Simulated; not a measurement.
Geometry relaxation of AlN

- system: AlN (P6₃mc, 12 atoms in the cell)
- method: DFT PBE, scalar-relativistic, plane waves, PAW, no spin polarisation

The structure derives from a Materials Project entry. It belongs to a series of runs on one base structure; here: 0 of 6 Al sites taken by B, cell and atoms relaxed.

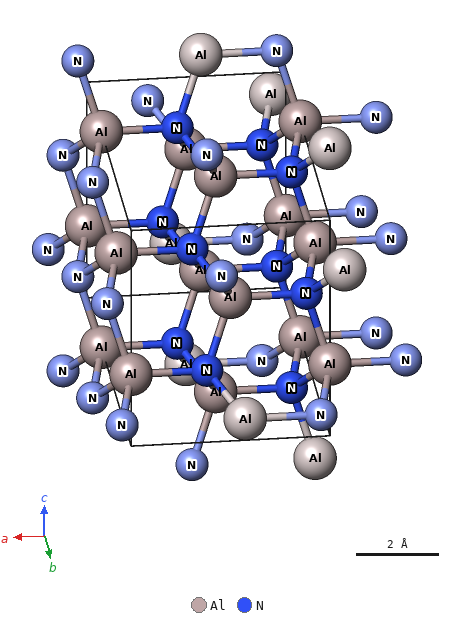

The structure as given in the input (ball-and-stick view of the cell of the calculation, seen at an oblique angle; neighbours outside the cell are drawn fainter).

Input file
```yaml
crystal:
  lattice:
    - [0.0, 0.0, -5.0180433217]
    - [-4.6953126297, -2.7108400107, 0.0]
    - [0.0, 5.4216800214, 0.0]
  atoms:
    - { symbol: Al, position: [0.5007657741, 0.3333333333, 0.3333333333] }
    - { symbol: Al, position: [0.5007657741, 0.6666666667, 1.0] }
    - { symbol: Al, position: [0.5007657741, 1.0, 0.6666666667] }
    - { symbol: Al, position: [0.0007657741, 0.6666666667, 0.6666666667] }
    - { symbol: Al, position: [0.0007657741, 1.0, 0.3333333333] }
    - { symbol: Al, position: [0.0007657741, 0.3333333333, 1.0] }
    - { symbol: "N", position: [0.1192342259, 0.3333333333, 0.3333333333] }
    - { symbol: "N", position: [0.1192342259, 0.6666666667, 1.0] }
    - { symbol: "N", position: [0.1192342259, 1.0, 0.6666666667] }
    - { symbol: "N", position: [0.6192342259, 0.6666666667, 0.6666666667] }
    - { symbol: "N", position: [0.6192342259, 1.0, 0.3333333333] }
    - { symbol: "N", position: [0.6192342259, 0.3333333333, 1.0] }
basis:
  ecutwfc: 420
kpoints:
  mp_grid: { grid: [6, 6, 6] }
hamiltonian:
  xc: pbe
scf:
  occupations: { method: gaussian, width: 0.02 }
output:
  forces: true
  stress: true
  eigenvalues: true
relax:
  adjacent_minimum: "off"
  f_tol: 0.015
  max_steps: 60
  cell: { stress_tol: 0.15 }
```

Command:
```bash
dft run input.yaml --threads 2 --pin off --max-ram 5120MiB --backend cpu --events-out ev --progress --plain --runs-dir out
```

What the program printed
```
Engine: dft, x86_64-unknown-linux-gnu
Pseudopotentials: kind: paw
Pseudopotential: Al, paw, valence charge 3, recommended cutoff 420 eV (normal), Al.paw
Pseudopotential: N, paw, valence charge 5, recommended cutoff 420 eV (normal), N.paw
Functional definition: PBE
  parameter kappa = 0.804
  parameter beta = 0.06672455060314922
  exchange = pbe_x(kappa = kappa, mu = beta*pi^2/3)
  correlation = pbe_c(beta = beta)
Crystal: 12 atoms, lattice volume = 127.742 Å³
Basis set: ecut = 420 eV, 2471 PW (Γ), exchange–correlation on 72×80×80 points (8 copies of the dense FFT grid, shifted against one another)
Bands: 36, of which v1, the nominal top of the filled ones, is band 24 counted from 1 (23 counted from 0)
Symmetry: 36 space group operations
Space group: P63mc (ITA 186), of the structure as read, at distance tolerance 5.0e-5 Å
k-points: 28 of 216 (time reversal used)
Non-local potential: Al, projectors of the file, l = 0: 2, l = 1: 2, l = 2: 1
Non-local potential: N, projectors of the file, l = 0: 2, l = 1: 2, l = 2: 1
PAW form: soft (Blöchl's): semilocal exchange-correlation on the pseudo side does not see the compensation charge
PAW one-centre angular grid: Al, 110 points (default); XC on 64 Gauss nodes
PAW one-centre angular grid: N, 110 points (default); XC on 64 Gauss nodes
Initial density: superposition of atomic densities (neutral atoms: chi_scale 0, normalization atom), corrected by the library's trained network
Initial wavefunctions: pseudopotential atomic-orbital guess
Functional: x = pbe(κ = 0.804, μ = 0.2195149727645171), c = pbe(β = 0.06672455060314922)
SCF iter   1: F=—  HF=-5545.524285 eV  |F-HF|=—  |Δ(HF+E_count)|=         —  Δρ=8.00e-4  dr2=3.64e-4  ethr=1.77e-3  ⟨swp⟩=6.9  Hψ=4919  notcnv=0  defer=10
preconditioner: auto → Resta (q_TF=auto, 2.318 Å⁻¹)  ε∞=4.1  [insulator: Δε(μ)=4.031 eV  Ē_g=12.984 eV  σ=0.020 eV  W_gap=1.00  n_scr=20 (ndim 8)  ℏωp=22.8 eV  f_vac=0.000  D(μ)=0.00/eV (n_scr^D=0)  ε∞_Penn≈4.1]
SCF iter   2: F=—  HF=-5545.524374 eV  |F-HF|=—  |Δ(HF+E_count)|=   8.91e-5  Δρ=4.35e-4  dr2=8.87e-5  ethr=7.59e-7  ⟨swp⟩=2.0  Hψ=1916  notcnv=0  defer=108
SCF iter   3: F=—  HF=-5545.523840 eV  |F-HF|=—  |Δ(HF+E_count)|=   5.34e-4  Δρ=6.86e-5  dr2=4.76e-6  ethr=1.85e-7  ⟨swp⟩=2.0  Hψ=1386  notcnv=0  defer=108
SCF iter   4: F=—  HF=-5545.523843 eV  |F-HF|=—  |Δ(HF+E_count)|=   3.61e-6  Δρ=1.96e-5  dr2=2.33e-7  ethr=9.93e-9  ⟨swp⟩=2.1  Hψ=1374  notcnv=0  defer=108
SCF iter   5: F=—  HF=-5545.523843 eV  |F-HF|=—  |Δ(HF+E_count)|=   2.08e-7  Δρ=1.10e-5  dr2=1.08e-7  ethr=4.86e-10  ⟨swp⟩=2.0  Hψ=1510  notcnv=0  defer=108
SCF iter   6: F=-5545.523843 eV  HF=-5545.523843 eV  |F-HF|=1.69e-10  |Δ(HF+E_count)|=   4.76e-8  Δρ=1.75e-6  dr2=2.55e-9  ethr=2.08e-10  ⟨swp⟩=9.6  Hψ=3811  notcnv=0
SCF 1 converged in 6 iterations: F = -5545.523843 eV  dr2 = 2.55e-9
  greatest PAW one-centre occupation: 0.787 electrons in one spin orbital (limit 2), on the N atom at site 11 (counted from 0), in its partial waves of l = 0
relax step   1: F+E_penalty+E_count = -5545.52384335 eV  Δ(F+E_penalty+E_count) = +0.000e0 eV  max|allowed force component| = 4.327e-4 eV/Å  Δτ_max = 0.0000 Å  P = +0.005 GPa  Ω = 127.742 Å³  (6 SCF iters, dr2 threshold 1.00e-7 eV, accepted)
Initial density: handed on by an earlier stage of this run
Initial wavefunctions: pseudopotential atomic-orbital guess (no wavefunctions were taken with the density)
iter 1 solved again at ethr=2.38e-8 eV; its pass at ethr=3.10e-3 eV (dr2=1.14e-5 eV) is discarded
SCF iter   1: F=—  HF=-5545.524653 eV  |F-HF|=—  |Δ(HF+E_count)|=         —  Δρ=6.00e-6  dr2=1.52e-8  ethr=2.38e-8  ⟨swp⟩=3.4  Hψ=7865  notcnv=0
preconditioner: auto → Resta (q_TF=auto, 2.318 Å⁻¹)  ε∞=4.1  [insulator: Δε(μ)=4.034 eV  Ē_g=12.985 eV  σ=0.020 eV  W_gap=1.00  n_scr=20 (ndim 8)  ℏωp=22.8 eV  f_vac=0.000  D(μ)=0.00/eV (n_scr^D=0)  ε∞_Penn≈4.1]
SCF iter   2: F=—  HF=-5545.523843 eV  |F-HF|=—  |Δ(HF+E_count)|=   8.09e-4  Δρ=2.90e-6  dr2=5.16e-9  ethr=3.16e-11  ⟨swp⟩=3.1  Hψ=2098  notcnv=0
SCF iter   3: F=—  HF=-5545.523843 eV  |F-HF|=—  |Δ(HF+E_count)|=  7.96e-10  Δρ=1.79e-6  dr2=1.55e-9  ethr=1.08e-11  ⟨swp⟩=2.0  Hψ=1493  notcnv=0
SCF iter   4: F=-5545.523843 eV  HF=-5545.523843 eV  |F-HF|=8.46e-11  |Δ(HF+E_count)|=   1.23e-9  Δρ=5.83e-7  dr2=2.04e-10  ethr=2.25e-12  ⟨swp⟩=4.7  Hψ=2896  notcnv=0
SCF 2 converged in 4 iterations: F = -5545.523843 eV  dr2 = 2.04e-10
relax step   2: F+E_penalty+E_count = -5545.52384335 eV  Δ(F+E_penalty+E_count) = -4.975e-10 eV  max|allowed force component| = 4.308e-4 eV/Å  Δτ_max = 0.0000 Å  P = +0.005 GPa  Ω = 127.742 Å³  stress off target by 5.87e-3 GPa  SCF on the basis re-selected at this cell (its energy is not comparable with the rows above)  (4 SCF iters)
```

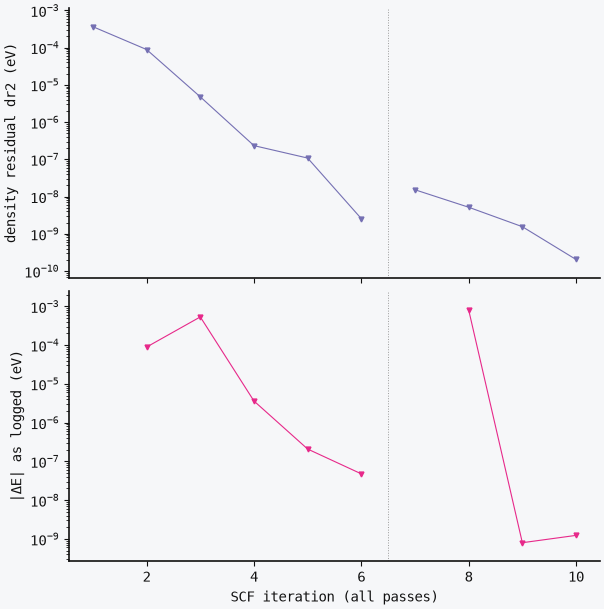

Convergence of the self-consistent field: density residual dr2 and size of the energy change against the SCF iteration. The dotted lines part the SCF passes of the relaxation: geometry steps, rejected trials and re-solves on a re-selected basis. The passes take 6 and 4 iterations.

```
basis re-selected at this cell: Δ(F+E_penalty+E_count) = -4.975e-10 eV, ΔP = -0.000 GPa vs the last step (what re-selecting the basis moved, of the pressure what is left beyond the Pulay correction that the steps carried, after the strain that the cell walked since its last selection, with what the two solves' SCF thresholds leave and, on support functions, any second-order correction that the steps lacked; it is no measure of the basis error at this ecutwfc). This SCF's stress stands 5.87e-3 GPa from its target on what of the cell is left free (relax.cell.stress_tol is 1.50e-1 GPa) and its largest allowed force component is 4.31e-4 eV/Å (relax.f_tol is 1.50e-2 eV/Å): within both
SCF converged after 4 iterations
Free energy (F): -5545.523843 eV
Harris-Foulkes:  -5545.523843 eV  (|F-HF|=8.46e-11)
Internal energy: -5545.523843 eV  (E = F + TS)
E sigma→0 (E₀):  -5545.523843 eV
Fermi energy:    8.960183 eV
--- Per-component energies (eV) ---
  E_band       = 83.561869
  E_kinetic    = 951.960396
  E_local      = -1354.819892  (includes V_loc(G=0)·N_el)
  E_nonlocal   = 331.515347
  E_hartree    = 469.923782
  E_xc         = -609.749582
  E_vxc        = -646.139265  (∫ρ·V_xc dr)
  E_paw        = -3570.201254  (= ΣΔE_a)
  E_vpaw       = -138.803283  (= ΣTr[D̂ρ^β])
  E_aug_tail   = 0.000586  (compensation charges beyond the density's cutoff)
  E_ewald      = -1764.153226
  E_smearing   = -0.000000  (= −TS)
  E_closure    = -0.000000  (closes the sum)
  Σ components = -5545.523843   (vs F -5545.523843, Δ=0.00e0)
--- Forces (eV/Å), atoms counted from 1 ---
  atom   1  Al     0.00000000    -0.00000000    -0.00043561
  atom   2  Al     0.00000000    -0.00000000    -0.00043561
  atom   3  Al    -0.00000000    -0.00000000    -0.00043561
  atom   4  Al    -0.00000000     0.00000000    -0.00043561
  atom   5  Al    -0.00000000     0.00000000    -0.00043561
  atom   6  Al    -0.00000000     0.00000000    -0.00043561
  atom   7  N      0.00000000    -0.00000000     0.00042590
  atom   8  N      0.00000000    -0.00000000     0.00042590
  atom   9  N      0.00000000    -0.00000000     0.00042590
  atom  10  N     -0.00000000     0.00000000     0.00042590
  atom  11  N     -0.00000000     0.00000000     0.00042590
  atom  12  N     -0.00000000     0.00000000     0.00042590
  max |Σ_I F_I| component: 5.83e-5 eV/Å
--- Stress (GPa, compression-positive) ---
        0.005061       0.000000      -0.000000
        0.000000       0.005061      -0.000000
       -0.000000       0.000000       0.005873
  P = ⅓ Tr σ = 0.0053 GPa (0.053 kbar)
--- Band table (eV; the first three rows and the last of 28) ---
  k-point 0: bands = ["-8.1119", "-6.0341", "-5.6870", "-5.6870", "-5.6870", "-5.6870", "1.0472", "2.2290", "2.2290", "3.1951", "3.1951", "3.1951", "3.1951", "4.5378", "4.5378", "4.6029", "4.6029", "4.6029", "4.6029", "6.1012", "6.1012", "6.7406", "6.7406", "6.9432", "10.9772", "11.9948", "11.9948", "13.4568", "15.2113", "15.2113", "16.4858", "16.4858", "16.4858", "16.4858", "17.3962", "17.9790"]
  k-point 1: bands = ["-7.9967", "-6.0408", "-5.9693", "-5.9357", "-5.5434", "-5.4941", "1.1855", "2.0089", "2.2538", "2.9415", "3.1453", "3.5555", "3.7356", "3.8936", "4.0977", "4.8804", "4.9627", "5.0553", "5.2170", "5.6047", "5.8601", "6.2818", "6.6986", "6.8925", "11.5226", "12.2337", "12.2931", "13.9361", "14.6466", "14.9307", "16.0085", "16.0231", "16.6392", "16.7408", "16.9333", "17.2175"]
  k-point 2: bands = ["-7.6651", "-6.5764", "-6.1303", "-5.7979", "-5.5233", "-5.4592", "1.5905", "1.6955", "2.7032", "2.9216", "2.9634", "3.0946", "3.7695", "4.4306", "4.5223", "4.5849", "4.7948", "5.1721", "5.4872", "5.8306", "5.8406", "5.8487", "6.4817", "6.7125", "12.5862", "12.6094", "13.1375", "13.3723", "14.4308", "14.9097", "15.2875", "15.4383", "15.7916", "16.0612", "16.4966", "16.9809"]
  k-point 27: bands = ["-6.2699", "-6.2699", "-6.2699", "-6.2699", "-6.2699", "-6.2699", "2.2561", "2.2561", "2.2561", "2.2561", "2.2561", "2.2561", "5.4080", "5.4080", "5.4080", "5.4080", "5.4080", "5.4080", "5.7084", "5.7084", "5.7084", "5.7084", "5.7084", "5.7084", "12.7928", "12.7928", "12.7928", "12.7928", "12.7928", "12.7928", "16.3891", "16.3891", "16.3891", "16.3891", "16.3891", "16.3891"]
--- Relaxed structure (1 steps of the walk, 1 accepted, 1 SCFs on fresh bases) ---
  F+E_penalty+E_count = -5545.52384335 eV   max|allowed force component| = 4.308e-4 eV/Å   (the final SCF, on the basis selected at the relaxed cell)
  cell:  # Å, volume = 127.7417 Å³
    - [0.0, 0.0, -5.0180433217]
    - [-4.69531262971148, -2.7108400106933725, 0.0]
    - [0.0, 5.421680021386745, 0.0]
  atoms:
    - { symbol: Al, position: [0.5007657741, 0.3333333333333333, 0.3333333333333333] }
    - { symbol: Al, position: [0.5007657741, 0.6666666666666666, 1.0] }
    - { symbol: Al, position: [0.5007657741, 1.0, 0.6666666666666666] }
    - { symbol: Al, position: [0.0007657741, 0.6666666666666666, 0.6666666666666666] }
    - { symbol: Al, position: [0.0007657741, 1.0, 0.3333333333333333] }
    - { symbol: Al, position: [0.0007657741, 0.3333333333333333, 1.0] }
    - { symbol: N, position: [0.1192342259, 0.3333333333333333, 0.3333333333333333] }
    - { symbol: N, position: [0.1192342259, 0.6666666666666666, 1.0] }
    - { symbol: N, position: [0.1192342259, 1.0, 0.6666666666666666] }
    - { symbol: N, position: [0.6192342259, 0.6666666666666666, 0.6666666666666666] }
    - { symbol: N, position: [0.6192342259, 1.0, 0.3333333333333333] }
    - { symbol: N, position: [0.6192342259, 0.3333333333333333, 1.0] }
```

Trajectory as extended XYZ (Å, eV, eV/Å), 2 frames, from step=1 to step=2
```
12
Lattice="0.0000 0.0000 -5.0180 -4.6953 -2.7108 0.0000 0.0000 5.4217 0.0000" Properties=species:S:1:pos:R:3:forces:R:3 step=1 energy=-5545.52384 pressure_GPa=0.01
Al   -1.5651    0.9036   -2.5129    0.0000   0.0000  -0.0004
Al   -3.1302    3.6145   -2.5129    0.0000   0.0000  -0.0004
Al   -4.6953    0.9036   -2.5129    0.0000   0.0000  -0.0004
Al   -3.1302    1.8072   -0.0038    0.0000   0.0000  -0.0004
Al   -4.6953   -0.9036   -0.0038    0.0000   0.0000  -0.0004
Al   -1.5651    4.5181   -0.0038    0.0000   0.0000  -0.0004
N    -1.5651    0.9036   -0.5983    0.0000   0.0000   0.0004
N    -3.1302    3.6145   -0.5983    0.0000   0.0000   0.0004
N    -4.6953    0.9036   -0.5983    0.0000   0.0000   0.0004
N    -3.1302    1.8072   -3.1073    0.0000   0.0000   0.0004
N    -4.6953   -0.9036   -3.1073    0.0000   0.0000   0.0004
N    -1.5651    4.5181   -3.1073    0.0000   0.0000   0.0004
12
Lattice="0.0000 0.0000 -5.0180 -4.6953 -2.7108 0.0000 0.0000 5.4217 0.0000" Properties=species:S:1:pos:R:3:forces:R:3 step=2 energy=-5545.52384 pressure_GPa=0.01
Al   -1.5651    0.9036   -2.5129    0.0000   0.0000  -0.0004
Al   -3.1302    3.6145   -2.5129    0.0000   0.0000  -0.0004
Al   -4.6953    0.9036   -2.5129    0.0000   0.0000  -0.0004
Al   -3.1302    1.8072   -0.0038    0.0000   0.0000  -0.0004
Al   -4.6953   -0.9036   -0.0038    0.0000   0.0000  -0.0004
Al   -1.5651    4.5181   -0.0038    0.0000   0.0000  -0.0004
N    -1.5651    0.9036   -0.5983    0.0000   0.0000   0.0004
N    -3.1302    3.6145   -0.5983    0.0000   0.0000   0.0004
N    -4.6953    0.9036   -0.5983    0.0000   0.0000   0.0004
N    -3.1302    1.8072   -3.1073    0.0000   0.0000   0.0004
N    -4.6953   -0.9036   -3.1073    0.0000   0.0000   0.0004
N    -1.5651    4.5181   -3.1073    0.0000   0.0000   0.0004
```

Key numbers

```tsv
quantity	value
outcome	converged
space group (tolerance 0.01 Å)	P6₃mc (186)
electrons treated	48
free energy	−5545.5238 eV
Fermi energy	8.960 eV
gap on the k-point mesh	4.03 eV
pressure	0.01 GPa
final volume	127.74 Å³
largest force (length of the vector) at the end	under 0.001 eV/Å
final cell	a = 5.018 Å, b = 5.422 Å, c = 5.422 Å, α = 120.00°, β = 90.00°, γ = 90.00°
hardware	2 threads of Intel Xeon @ 2.50GHz (Skylake/Cascade Lake), 32 GiB of memory available, shared host
wall time	13 s (CPU time 24 s)
peak memory	0.48 GiB
```
